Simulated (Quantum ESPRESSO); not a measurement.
## Band-structure run of C

- system: C (P6₃/mmc, 4 atoms in the cell)
- method: Kohn-Sham DFT of a periodic cell, r2SCAN, SG15 PBE 1.2, no spin polarisation (Quantum ESPRESSO 7.5)

The structure derives from an entry of the Crystallography Open Database.

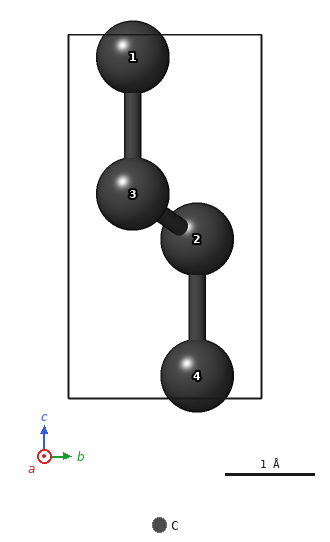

The input geometry (ball-and-stick view of the cell of the calculation, along the a axis; atoms are numbered from 1 in the order of the input). Near neighbours in the crystal (not all of them lie inside the picture): C has 4 C at 1.54 Å.

The input:
```
&CONTROL
  calculation = 'scf'
  prefix = 'pwscf'
  outdir = './tmp'
  pseudo_dir = './pseudo'
  tprnfor = .true.
  tstress = .true.
  disk_io = 'low'
/
&SYSTEM
  ibrav = 0
  celldm(1) = 8
  nat = 4
  ntyp = 1
  ecutwfc = 88
  nbnd = 14
  input_dft = 'r2scan'
  occupations = 'smearing'
  smearing = 'fd'
  degauss = 0.00367493
  nosym = .true.
/
&ELECTRONS
  conv_thr = 1d-08
  electron_maxstep = 120
  mixing_beta = 0.5
/
ATOMIC_SPECIES
C     12.0110 C_ONCV_PBE-1.2.upf
CELL_PARAMETERS alat
  0.5957597823648   0.0000000000000   0.0000000000000
 -0.2978798911824   0.5159431060846   0.0000000000000
  0.0000000000000   0.0000000000000   0.9728782521105
ATOMIC_POSITIONS crystal
C      0.6666666667    0.3333333333    0.9375000000
C      0.3333333333    0.6666666667    0.4375000000
C      0.6666666667    0.3333333333    0.5625000000
C      0.3333333333    0.6666666667    0.0625000000
K_POINTS automatic
9 9 5 0 0 0
```

File bands.in:
```
&CONTROL
  calculation = 'bands'
  prefix = 'pwscf'
  outdir = './tmp'
  pseudo_dir = './pseudo'
  disk_io = 'low'
  verbosity = 'high'
/
&SYSTEM
  ibrav = 0
  celldm(1) = 8
  nat = 4
  ntyp = 1
  ecutwfc = 88
  nbnd = 14
  input_dft = 'r2scan'
  occupations = 'smearing'
  smearing = 'fd'
  degauss = 0.00367493
  nosym = .true.
/
&ELECTRONS
  conv_thr = 1d-08
  electron_maxstep = 120
  mixing_beta = 0.5
  diago_full_acc = .true.
  startingwfc = 'random'
/
ATOMIC_SPECIES
C     12.0110 C_ONCV_PBE-1.2.upf
CELL_PARAMETERS alat
  0.5957597823648   0.0000000000000   0.0000000000000
 -0.2978798911824   0.5159431060846   0.0000000000000
  0.0000000000000   0.0000000000000   0.9728782521105
ATOMIC_POSITIONS crystal
C      0.6666666667    0.3333333333    0.9375000000
C      0.3333333333    0.6666666667    0.4375000000
C      0.6666666667    0.3333333333    0.5625000000
C      0.3333333333    0.6666666667    0.0625000000
K_POINTS crystal
60
 0.0000000000  0.0000000000  0.0000000000 1
 0.0625000000  0.0000000000  0.0000000000 1
 0.1250000000  0.0000000000  0.0000000000 1
 0.1875000000  0.0000000000  0.0000000000 1
 0.2500000000  0.0000000000  0.0000000000 1
 0.3125000000  0.0000000000  0.0000000000 1
 0.3750000000  0.0000000000  0.0000000000 1
 0.4375000000  0.0000000000  0.0000000000 1
 0.5000000000  0.0000000000  0.0000000000 1
 0.4583333333  0.0833333333  0.0000000000 1
 0.4166666667  0.1666666667  0.0000000000 1
 0.3750000000  0.2500000000  0.0000000000 1
 0.3333333333  0.3333333333  0.0000000000 1
 0.2962962963  0.2962962963  0.0000000000 1
 0.2592592593  0.2592592593  0.0000000000 1
 0.2222222222  0.2222222222  0.0000000000 1
 0.1851851852  0.1851851852  0.0000000000 1
 0.1481481481  0.1481481481  0.0000000000 1
 0.1111111111  0.1111111111  0.0000000000 1
 0.0740740741  0.0740740741  0.0000000000 1
 0.0370370370  0.0370370370  0.0000000000 1
 0.0000000000  0.0000000000  0.0000000000 1
 0.0000000000  0.0000000000  0.1250000000 1
 0.0000000000  0.0000000000  0.2500000000 1
 0.0000000000  0.0000000000  0.3750000000 1
 0.0000000000  0.0000000000  0.5000000000 1
 0.0625000000  0.0000000000  0.5000000000 1
 0.1250000000  0.0000000000  0.5000000000 1
 0.1875000000  0.0000000000  0.5000000000 1
 0.2500000000  0.0000000000  0.5000000000 1
 0.3125000000  0.0000000000  0.5000000000 1
 0.3750000000  0.0000000000  0.5000000000 1
 0.4375000000  0.0000000000  0.5000000000 1
 0.5000000000  0.0000000000  0.5000000000 1
 0.4666666667  0.0666666667  0.5000000000 1
 0.4333333333  0.1333333333  0.5000000000 1
 0.4000000000  0.2000000000  0.5000000000 1
 0.3666666667  0.2666666667  0.5000000000 1
 0.3333333333  0.3333333333  0.5000000000 1
 0.3000000000  0.3000000000  0.5000000000 1
 0.2666666667  0.2666666667  0.5000000000 1
 0.2333333333  0.2333333333  0.5000000000 1
 0.2000000000  0.2000000000  0.5000000000 1
 0.1666666667  0.1666666667  0.5000000000 1
 0.1333333333  0.1333333333  0.5000000000 1
 0.1000000000  0.1000000000  0.5000000000 1
 0.0666666667  0.0666666667  0.5000000000 1
 0.0333333333  0.0333333333  0.5000000000 1
 0.0000000000  0.0000000000  0.5000000000 1
 0.5000000000  0.0000000000  0.5000000000 1
 0.5000000000  0.0000000000  0.4000000000 1
 0.5000000000  0.0000000000  0.3000000000 1
 0.5000000000  0.0000000000  0.2000000000 1
 0.5000000000  0.0000000000  0.1000000000 1
 0.5000000000  0.0000000000  0.0000000000 1
 0.3333333333  0.3333333333  0.0000000000 1
 0.3333333333  0.3333333333  0.1250000000 1
 0.3333333333  0.3333333333  0.2500000000 1
 0.3333333333  0.3333333333  0.3750000000 1
 0.3333333333  0.3333333333  0.5000000000 1
```

Launched with:
```bash
OMP_NUM_THREADS=1 mpirun -n 4 pw.x -nk 4 -in pw.in > pw.out
OMP_NUM_THREADS=1 mpirun -n 4 pw.x -nk 4 -in bands.in > bands.out
```

Output:
```
This program is part of the open-source Quantum ESPRESSO suite
     for quantum simulation of materials; please cite
         "P. Giannozzi et al., J. Phys.:Condens. Matter 21 395502 (2009);
         "P. Giannozzi et al., J. Phys.:Condens. Matter 29 465901 (2017);
         "P. Giannozzi et al., J. Chem. Phys. 152 154105 (2020);
          URL
     in publications or presentations arising from this work. More details at

     IMPORTANT: XC functional enforced from input :
     Exchange-correlation= R2SCAN
                           (   0   0   0   0   0 497 498)
     Any further DFT definition will be discarded
     Please, verify this is what you really want

     K-points division:     npool     =       4
     Subspace diagonalization in iterative solution of the eigenvalue problem:
     a serial algorithm will be used

     G-vector sticks info
     --------------------
     sticks:   dense  smooth     PW     G-vecs:    dense   smooth      PW
     Sum         559     559    169                17105    17105    3027

     Using Slab Decomposition

     bravais-lattice index     =            0
     lattice parameter (alat)  =       8.0000  a.u.
     unit-cell volume          =     153.1093 (a.u.)^3
     number of atoms/cell      =            4
     number of atomic types    =            1
     number of electrons       =        16.00
     number of Kohn-Sham states=           14
     kinetic-energy cutoff     =      88.0000  Ry
     charge density cutoff     =     352.0000  Ry
     scf convergence threshold =      1.0E-08
     mixing beta               =       0.5000
     number of iterations used =            8  plain     mixing
     Exchange-correlation= R2SCAN
                           (   0   0   0   0   0 497 498)

     celldm(1)=   8.000000  celldm(2)=   0.000000  celldm(3)=   0.000000
     celldm(4)=   0.000000  celldm(5)=   0.000000  celldm(6)=   0.000000

     crystal axes: (cart. coord. in units of alat)
               a(1) = (   0.595760   0.000000   0.000000 )
               a(2) = (  -0.297880   0.515943   0.000000 )
               a(3) = (   0.000000   0.000000   0.972878 )

     reciprocal axes: (cart. coord. in units 2 pi/alat)
               b(1) = (  1.678529  0.969099 -0.000000 )
               b(2) = (  0.000000  1.938198  0.000000 )
               b(3) = (  0.000000 -0.000000  1.027878 )

     PseudoPot. # 1 for C  read from file:
     C_ONCV_PBE-1.2.upf
     Pseudo is Norm-conserving, Zval =  4.0
     Generated using ONCVPSP code by D. R. Hamann
     Using radial grid of  602 points,  4 beta functions with:
                l(1) =   0
                l(2) =   0
                l(3) =   1
                l(4) =   1

     atomic species   valence    mass     pseudopotential
     C                 4.00    12.01100     C ( 1.00)

     No symmetry found

   Cartesian axes

     site n.     atom                  positions (alat units)
         1        C      tau(   1) = (   0.2978799   0.1719810   0.9120734  )
         2        C      tau(   2) = (  -0.0000000   0.3439621   0.4256342  )
         3        C      tau(   3) = (   0.2978799   0.1719810   0.5472440  )
         4        C      tau(   4) = (  -0.0000000   0.3439621   0.0608049  )

     number of k points=   203  Fermi-Dirac smearing, width (Ry)=  0.0037

     Number of k-points >= 100: set verbosity='high' to print them.

     Dense  grid:    17105 G-vectors     FFT dimensions: (  30,  30,  48)

     WARNING: libxc functional with ID  497 depends
      on external parameters: check the user_guide of
      QE if you need to modify them or to check their
      default values.

     WARNING: libxc functional with ID  498 depends
      on external parameters: check the user_guide of
      QE if you need to modify them or to check their
      default values.

     Initial potential from superposition of free atoms

     starting charge      15.9721, renormalised to      16.0000
     Starting wfcs are random

     Self-consistent Calculation

     iteration #  1     ecut=    88.00 Ry     beta= 0.50
     Davidson diagonalization with overlap
     ethr =  1.00E-02,  avg # of iterations =  9.8

     total energy              =     -45.45161985 Ry
     estimated scf accuracy    <       4.06207592 Ry

     iteration #  2     ecut=    88.00 Ry     beta= 0.50
     Davidson diagonalization with overlap
     ethr =  1.00E-02,  avg # of iterations =  1.0

     total energy              =     -45.48809604 Ry
     estimated scf accuracy    <       1.13457887 Ry

     iteration #  3     ecut=    88.00 Ry     beta= 0.50
     Davidson diagonalization with overlap
     ethr =  7.09E-03,  avg # of iterations =  1.0

     total energy              =     -45.49131981 Ry
     estimated scf accuracy    <       0.00665278 Ry

     iteration #  4     ecut=    88.00 Ry     beta= 0.50
     Davidson diagonalization with overlap
     ethr =  4.16E-05,  avg # of iterations =  5.3

     total energy              =     -45.49174094 Ry
     estimated scf accuracy    <       0.00078229 Ry

     iteration #  5     ecut=    88.00 Ry     beta= 0.50
     Davidson diagonalization with overlap
     ethr =  4.89E-06,  avg # of iterations =  2.3

     total energy              =     -45.49176309 Ry
     estimated scf accuracy    <       0.00000716 Ry

     iteration #  6     ecut=    88.00 Ry     beta= 0.50
     Davidson diagonalization with overlap
     ethr =  4.48E-08,  avg # of iterations =  2.5

     total energy              =     -45.49176496 Ry
     estimated scf accuracy    <       0.00000110 Ry

     iteration #  7     ecut=    88.00 Ry     beta= 0.50
     Davidson diagonalization with overlap
     ethr =  6.89E-09,  avg # of iterations =  1.4

     total energy              =     -45.49176502 Ry
     estimated scf accuracy    <       0.00000002 Ry

     iteration #  8     ecut=    88.00 Ry     beta= 0.50
     Davidson diagonalization with overlap
     ethr =  1.50E-10,  avg # of iterations =  3.7

     total energy              =     -45.49176503 Ry
     estimated scf accuracy    <       0.00000001 Ry

     iteration #  9     ecut=    88.00 Ry     beta= 0.50
     Davidson diagonalization with overlap
     ethr =  7.29E-11,  avg # of iterations =  1.0

     End of self-consistent calculation

     Number of k-points >= 100: set verbosity='high' to print the bands.

     the Fermi energy is    14.9461 ev

!    total energy              =     -45.49176503 Ry
     estimated scf accuracy    <          2.2E-10 Ry
     smearing contrib. (-TS)   =      -0.00000000 Ry
     internal energy E=F+TS    =     -45.49176503 Ry

     The total energy is F=E-TS. E is the sum of the following terms:
     one-electron contribution =      15.80812829 Ry
     hartree contribution      =       3.94462371 Ry
     xc contribution           =     -14.17102039 Ry
     ewald contribution        =     -51.07349664 Ry

     convergence has been achieved in   9 iterations

     Forces acting on atoms (cartesian axes, Ry/au):

     atom    1 type  1   force =     0.00000010    0.00000004   -0.00287779
     atom    2 type  1   force =    -0.00000015   -0.00000005   -0.00287869
     atom    3 type  1   force =     0.00000003   -0.00000011    0.00287771
     atom    4 type  1   force =     0.00000002    0.00000013    0.00287877

     Total force =     0.005756     Total SCF correction =     0.000002

     Computing stress (Cartesian axis) and pressure

          total   stress  (Ry/bohr**3)                   (kbar)     P=       -8.69
  -0.00065722   0.00000000   0.00000000          -96.68        0.00        0.00
   0.00000000  -0.00065722   0.00000000            0.00      -96.68        0.00
   0.00000000   0.00000000   0.00113730            0.00        0.00      167.30

=------------------------------------------------------------------------------=
   JOB DONE.
=------------------------------------------------------------------------------=
```

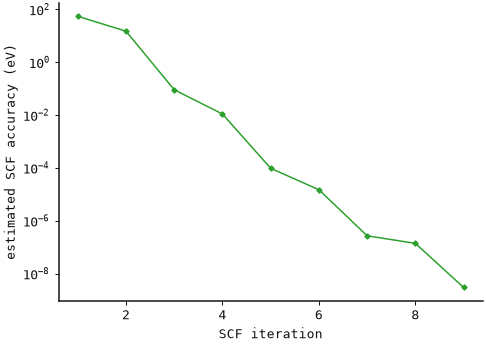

Convergence of the self-consistent field: estimated SCF accuracy against the iteration. The field takes 9 iterations in all.

Summary:

| quantity | value |
| --- | --- |
| outcome | converged |
| space group (tolerance 0.01 Å) | P6₃/mmc (194) |
| electrons treated | 16 |
| free energy | −618.9470 eV |
| Fermi energy of the self-consistent step | 14.946 eV |
| gap on the k-point mesh | 3.64 eV |
| gap on the band path | 3.64 eV |
| pressure | −0.87 GPa |
| largest force (length of the vector) | 0.074 eV/Å |
| hardware | 4 threads of Intel Xeon (Granite Rapids), 32 GiB of memory available, shared host |
| wall time | 43 s (CPU time 2.8 min) |
| peak memory | 0.36 GiB |

Remarks:

Further notes kept with the run: potentials made for another functional. Points of doubt noted for this run: potentials made for another functional.
